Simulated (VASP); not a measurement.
# SiC (Moissanite 3C): what each functional gives, and what it costs, part 2 of 2

Aim: compute the gap of SiC (Moissanite 3C) from the cheapest level upwards and hold each value against experiment. LASPH is on for some levels and off for others; the table marks which. The start is a cell from a database of measured crystal structures.

VASP 6.6.1, plane waves and PAW; the level of theory is named at each step.

Still holding for the runs below: The k-mesh is coarse for unscreened exact exchange, which converges slowly with it.

So far, least gap on mesh and path (eV): step 2 (bands, level LDA) 1.29; step 5 (bands, level TB-mBJ) 2.35; step 6 (bands, level LAK) 2.18; step 8 (bands, level HSE06) 2.25; step 10 (bands, level r2SCAN-EpsX, ε∞ used 6.992) 2.56.

## (11) Bands with PBE0

This step: PBE0; plane waves and PAW (Si, C) (VASP 6.6.1).

PBE0 keeps a quarter of exact exchange at all ranges; it tends to overshoot small gaps.

File INCAR:

```
SYSTEM = SiC
PREC = Accurate
ENCUT = 520
EDIFF = 1E-06
NELM = 100
ISMEAR = 0
SIGMA = 0.02
LREAL = .FALSE.
ALGO = Normal
LHFCALC = .TRUE.
AEXX = 0.25
GGA = PE
LASPH = .TRUE.
NBANDS = 10
PRECFOCK = Fast
HFRCUT = -1
LORBIT = 11
LWAVE = .FALSE.
LCHARG = .FALSE.
KPAR = 4
```

File POSCAR:

```
SiC
1.0
    0.0000000000      2.1790000000      2.1790000000
    2.1790000000      0.0000000000      2.1790000000
    2.1790000000      2.1790000000      0.0000000000
Si C
1 1
Direct
    0.0000000000      0.0000000000      0.0000000000
    0.2500000000      0.2500000000      0.2500000000
```

File KPOINTS:

```
Automatic mesh
0
Gamma
5 5 5
0 0 0
```

File KPOINTS_OPT:

```
Line mode
6
Line-mode
Reciprocal
  0.00000000   0.00000000   0.00000000 GAMMA
  0.50000000   0.00000000   0.50000000 X

  0.50000000   0.00000000   0.50000000 X
  0.50000000   0.25000000   0.75000000 W

  0.50000000   0.25000000   0.75000000 W
  0.37500000   0.37500000   0.75000000 K

  0.37500000   0.37500000   0.75000000 K
  0.00000000   0.00000000   0.00000000 GAMMA

  0.00000000   0.00000000   0.00000000 GAMMA
  0.50000000   0.50000000   0.50000000 L

  0.50000000   0.50000000   0.50000000 L
  0.62500000   0.25000000   0.62500000 U

  0.62500000   0.25000000   0.62500000 U
  0.50000000   0.25000000   0.75000000 W

  0.50000000   0.25000000   0.75000000 W
  0.50000000   0.50000000   0.50000000 L

  0.50000000   0.50000000   0.50000000 L
  0.37500000   0.37500000   0.75000000 K

  0.62500000   0.25000000   0.62500000 U
  0.50000000   0.00000000   0.50000000 X
```

Potentials, in the order of the species: Si and C (PBE family, release 64).

Command:

```bash
mpirun -np 4 vasp_std
```

The job ended after 76 s (4 MPI ranks of Intel Xeon Platinum 8488C (Sapphire Rapids), shared host; peak memory 0.59 GiB; 5 min of CPU time).

The electronic bands at the labelled points (eV, zero at the valence-band top; v1 is the highest filled band, c1 the lowest empty one):

```tsv
point	v3	v2	v1	c1	c2	c3	c4
Γ	0.00	0.00	0.00	8.31	9.34	9.34	9.34
X	-8.58	-3.51	-3.51	2.98	6.13	16.73	16.73
W	-7.72	-5.48	-5.09	7.11	11.69	11.82	11.82
K	-8.00	-6.07	-2.86	4.85	9.85	14.31	14.99
Γ	0.00	0.00	0.00	8.31	9.34	9.34	9.34
L	-9.40	-1.16	-1.16	7.40	9.24	9.24	12.34
U	-8.00	-6.07	-2.86	4.85	9.85	14.31	14.99
W	-7.72	-5.48	-5.09	7.11	11.69	11.82	11.82
L	-9.40	-1.16	-1.16	7.40	9.24	9.24	12.34
K	-8.00	-6.07	-2.86	4.85	9.85	14.31	14.99
jump to U	-8.00	-6.07	-2.86	4.85	9.85	14.31	14.99
X	-8.58	-3.51	-3.51	2.98	6.13	16.73	16.73
```

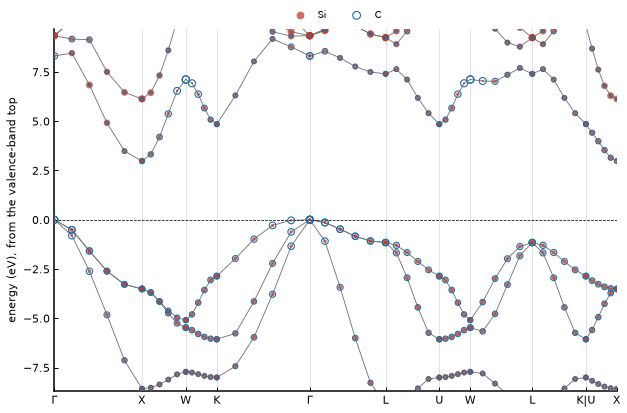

Electronic bands along the path; dots are coloured as in the legend, and their area grows with the weight.

The gap is 2.98 eV, indirect, from Γ to X. Against LDA that is +1.70 eV; this run took 10 times the core time, on fewer points of the path. The gap lies +0.58 eV from the measured 2.40 eV.

## (12) Bands with PBE-EpsX, ε∞ used 6.992

This step: PBE-EpsX, exact-exchange share 1/6.992; plane waves and PAW (Si, C) (VASP 6.6.1).

Here the share of exact exchange is set to the inverse of the computed dielectric constant, since screening weakens exchange. A prediction first. If the gap is linear in the share of exact exchange, PBE (1.34 eV at 0) and PBE0 (2.98 eV at 0.250) give a slope of 6.56 eV per unit share, so a share of 0.143 should give 2.28 eV.

Edit INCAR of step 11 so:

```diff
@@ -10,3 +10,3 @@
 LHFCALC = .TRUE.
-AEXX = 0.25
+AEXX = 0.143
 GGA = PE
```

POSCAR is that of step 11.

KPOINTS is that of step 11.

KPOINTS_OPT is that of step 11.

Command:

```bash
mpirun -np 4 vasp_std
```

Run time: 61 s. Hardware: 4 MPI ranks; peak memory 0.58 GiB; 4 min of CPU time.

Electronic bands along the path, in eV, zero at the valence-band top; v1 is the highest filled band, c1 the lowest empty one:

```tsv
point	v3	v2	v1	c1	c2	c3	c4
Γ	0.00	0.00	0.00	7.41	8.46	8.46	8.46
X	-8.25	-3.38	-3.38	2.27	5.34	15.57	15.57
W	-7.43	-5.27	-4.93	6.29	10.72	10.80	10.93
K	-7.70	-5.85	-2.75	4.09	8.95	13.25	13.90
Γ	0.00	0.00	0.00	7.41	8.46	8.46	8.46
L	-9.04	-1.11	-1.11	6.55	8.37	8.37	11.36
U	-7.70	-5.85	-2.75	4.09	8.95	13.25	13.90
W	-7.43	-5.27	-4.93	6.29	10.72	10.80	10.93
L	-9.04	-1.11	-1.11	6.55	8.37	8.37	11.36
K	-7.70	-5.85	-2.75	4.09	8.95	13.25	13.90
jump to U	-7.70	-5.85	-2.75	4.09	8.95	13.25	13.90
X	-8.25	-3.38	-3.38	2.27	5.34	15.57	15.57
```

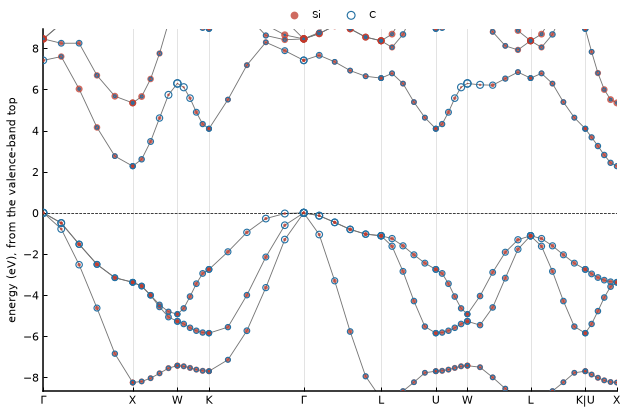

Electronic bands along the path; dots are coloured as in the legend, and their area grows with the weight.

The gap is 2.27 eV, indirect, from Γ to X. Against LDA that is +0.98 eV; this run took 8.0 times the core time, on fewer points of the path. The gap lies -0.13 eV from the measured 2.40 eV. The straight line predicted 2.28 eV, which is +0.01 eV off.

## (13) Bands with r2SCAN0

This step: r2SCAN0; plane waves and PAW (Si, C) (VASP 6.6.1).

r2SCAN0 replaces a quarter of the r2SCAN exchange by unscreened exact exchange. A prediction first. If the gap is linear in the share of exact exchange, r2SCAN (1.71 eV at 0) and r2SCAN-EpsX (2.56 eV at 0.143) give a slope of 5.96 eV per unit share, so a share of 0.250 should give 3.20 eV.

Edit INCAR of step 12 so:

```diff
@@ -10,4 +10,4 @@
 LHFCALC = .TRUE.
-AEXX = 0.143
-GGA = PE
+AEXX = 0.25
+METAGGA = R2SCAN
 LASPH = .TRUE.
```

POSCAR is that of step 12.

KPOINTS is that of step 12.

KPOINTS_OPT is that of step 12.

Command:

```bash
mpirun -np 4 vasp_std
```

The job ended after 84 s (4 MPI ranks; peak memory 0.6 GiB).

Electronic bands along the path, in eV, zero at the valence-band top; v1 is the highest filled band, c1 the lowest empty one:

```tsv
point	v3	v2	v1	c1	c2	c3	c4
Γ	0.00	0.00	0.00	8.64	9.65	9.65	9.65
X	-8.74	-3.61	-3.61	3.21	6.43	17.37	17.37
W	-7.86	-5.60	-5.18	7.44	12.09	12.25	12.26
K	-8.15	-6.19	-2.94	5.11	10.23	14.82	15.55
Γ	0.00	0.00	0.00	8.64	9.65	9.65	9.65
L	-9.58	-1.20	-1.20	7.73	9.54	9.54	12.88
U	-8.15	-6.19	-2.94	5.11	10.23	14.82	15.55
W	-7.86	-5.60	-5.18	7.44	12.09	12.25	12.26
L	-9.58	-1.20	-1.20	7.73	9.54	9.54	12.88
K	-8.15	-6.19	-2.94	5.11	10.23	14.82	15.55
jump to U	-8.15	-6.19	-2.94	5.11	10.23	14.82	15.55
X	-8.74	-3.61	-3.61	3.21	6.43	17.37	17.37
```

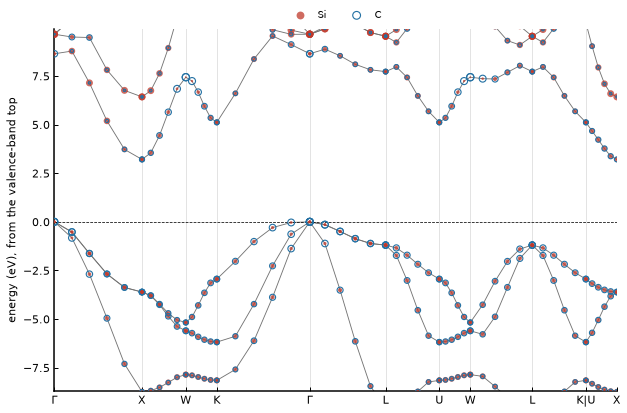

Electronic bands along the path; dots are coloured as in the legend, and their area grows with the weight.

The gap is 3.21 eV, indirect, from Γ to X. Against LDA that is +1.92 eV; this run took 11 times the core time, on fewer points of the path. The gap lies +0.81 eV from the measured 2.40 eV. The straight line predicted 3.20 eV, which is -0.01 eV off.

## (14) The ladder as a table

This step: ladder of functionals on one cell; plane waves and PAW (VASP 6.6.1).

This step runs nothing: it gathers the runs above.

A gap of 0 means none; cost is the wall time of each run, as given at its step, times its ranks, without the set-up around it; LASPH differs between rows, which moves results and costs too. Results by level, by row:

```tsv
level	gap (eV)	least direct gap (eV)	pressure (GPa)	cost (core minutes)	LASPH
LDA	1.285	4.505	-2.65	0.507	off
PBE	1.34	4.532	3.33	0.547	off
r2SCAN	1.711	5.049	-0.35	1.6	on
TB-mBJ	2.346	5.529	-	1.4	on
LAK	2.18	5.533	1.44	1.93	on
HSE06	2.253	5.756	-	5.53	on
r2SCAN-EpsX	2.563	6.058	-	5.27	on
PBE0	2.981	6.492	-	5.07	on
PBE-EpsX	2.269	5.645	-	4.07	on
r2SCAN0	3.21	6.822	-	5.6	on
```

## (15) What came out

```yaml
gap_lda: 1.29 eV
gap_pbe: 1.34 eV
gap_r2scan: 1.71 eV
gap_tb_mbj: 2.35 eV
gap_lak: 2.18 eV
gap_hse06: 2.25 eV
gap_r2scan_epsx: 2.56 eV
gap_pbe0: 2.98 eV
gap_pbe_epsx: 2.27 eV
gap_r2scan0: 3.21 eV
```

What this shows: For SiC (Moissanite 3C) the functional decides between a gap of 1.29 eV (LDA) and 3.21 eV (r2SCAN0), while across these levels the cost spans a factor of 11. The cheapest level whose gap lies within 0.17 eV of experiment (a bound picked here) is TB-mBJ, at 1.4 core minutes. In most such crystals zero-point and thermal motion narrow the gap, so the static value to match lies above the measured one, and levels a little over it fare better than the table shows. HSE06 moves the gap by +0.91 eV from PBE, at about 10 times the core time, though on fewer points of the path. On r2SCAN the gap grows with the share of exact exchange: 1.71 eV at none, 2.56 eV at 0.14, 3.21 eV at 0.25. PBE0 and HSE06 hold the same share of exact exchange; keeping its long-range part moves the gap by +0.73 eV, a figure that converges slowly with the mesh. TB-mBJ lands +0.09 eV from HSE06 at 25 % of its cost. All levels use one geometry and one mesh, kept coarse to afford the hybrids, so no gap here is fully converged. Costs come from a shared host, and the hybrids use PRECFOCK = Fast. These are single-particle gaps of a static lattice, without excitons or temperature. LASPH is on for some levels and off for others, so differences between them are not the functional's alone.

Calculation against experiment:

```
                 quantity  measured              LDA              PBE           r2SCAN           TB-mBJ            HSE06      r2SCAN-EpsX         PBE-EpsX
band gap (least gap) (eV)       2.4  1.29 (-1.11 eV)  1.34 (-1.06 eV)  1.71 (-0.69 eV)  2.35 (-0.05 eV)  2.25 (-0.15 eV)  2.56 (+0.16 eV)  2.27 (-0.13 eV)
```

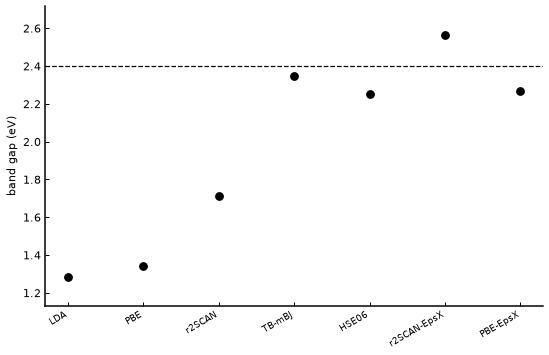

The band gap by level; the dashed line is the measured value.

Measured values from pmc:7200658 (2020).

**Verdict.** For the band gap, of the levels listed nearest comes TB-mBJ (-0.05 eV, good agreement) and farthest LDA (-1.11 eV, a clear miss). Zero-point and thermal motion shift the measured gap. No cell relaxation is part of this session.

[Lines on the potential files, build, host, timing and source positions are cut from VASP's logs without a mark.]

[Logs are printed without paths, hosts, clocks, repeated set-up lines and the standing remarks that a program may print on its own settings, such as how far it seeks lower states.]

[Hosts, paths, dates, database ids (printed as entryN), source tags and the programs' standing remarks are cut or masked in the printed files.]

[A measured line is paired with the nearest computed mode of its activity, which favours agreement.]

[In band tables of VASP the shares of atoms and orbitals are scaled to a sum of 1 inside the atoms' spheres.]
